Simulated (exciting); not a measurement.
Consider TlF, space group I4/mmm.

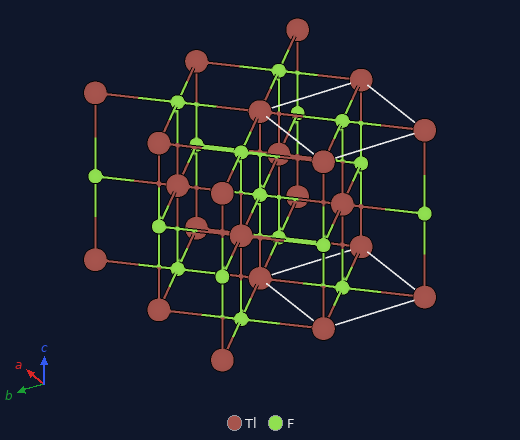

The structure (thallium brown, fluorine green). 2×2×1 conventional cells are drawn. Some periodic images of atoms are drawn too.

```xyz
2
Lattice="-1.9020 1.9020 3.0600 1.9020 -1.9020 3.0600 1.9020 1.9020 -3.0600" Properties=species:S:1:pos:R:3 pbc="T T T"
Tl    0.0000    0.0000    0.0000
F     0.0000    0.0000    3.0600
```

Absorber: atom 2, with 4 Tl at 2.69 Å and 2 Tl at 3.06 Å (distorted octahedral, site symmetry 4/mmm). Method: exciting, all-electron LAPW+lo, LDA, exchange and screened direct term (singlet BSE), 4×4×5 shifted k points, 18 conduction bands, |G+q| up to 3 bohr⁻¹, full RPA screening with nempty = 39, Lorentzian half width 0.45 eV.

Question: Predict the F K near-edge structure at this level.

Bound core exciton? Undecided on this mesh: the first bright state (over 5 % of the brightest) lies at 0.04 eV from the Kohn–Sham onset and at -0.14 eV from the lowest bare transition of its own mesh; weaker or dark states reach down to -0.45 eV. Maxima (height): 0.5 eV (1.00), 8.8 eV (0.19), 10.9 eV (0.37), 12.6 eV (0.45) and 14.2 eV (0.47).

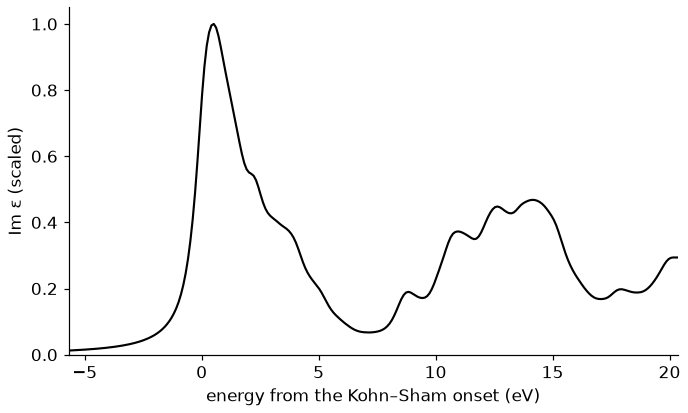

Energy from the Kohn–Sham onset, core level to the lowest empty state found on the meshes used; Im ε in relative units.

A mesh of 80 points doesn't converge binding energies, and fine structure above the first lines is partly noise of the mesh. Exchange and the short-range direct term aren't converged in the kernel cutoff. The zero comes from the unshifted 4×4×5 ground-state mesh; it is exact only where the band minimum lies on that mesh. The structure is a published determination, not relaxed.

Wall times in the study that this comes from, which may hold more runs than are used here (exciting, LDA, LAPW, TlF, 2 atoms, k-mesh 4×4×5), all on 2 MPI ranks of Arm Neoverse V2, shared host:

| run | empty bands | runs | wall time |
| --- | --- | --- | --- |
| SCF | – | 2 | 20 to 21 s each |
| core-level BSE | 18 | 1 | 14 min |

Each time is that of one step. Some steps read the files of earlier runs, which need not all be listed here.

[Banner, clock and machine lines of the logs are left out without a mark of their own.]

[Logs are printed without paths, hosts, clocks, repeated set-up lines and the standing remarks that a program may print on its own settings, such as how far it seeks lower states.]

[Hosts, paths, dates, database ids (printed as entryN), source tags and the programs' standing remarks are cut or masked in the printed files.]
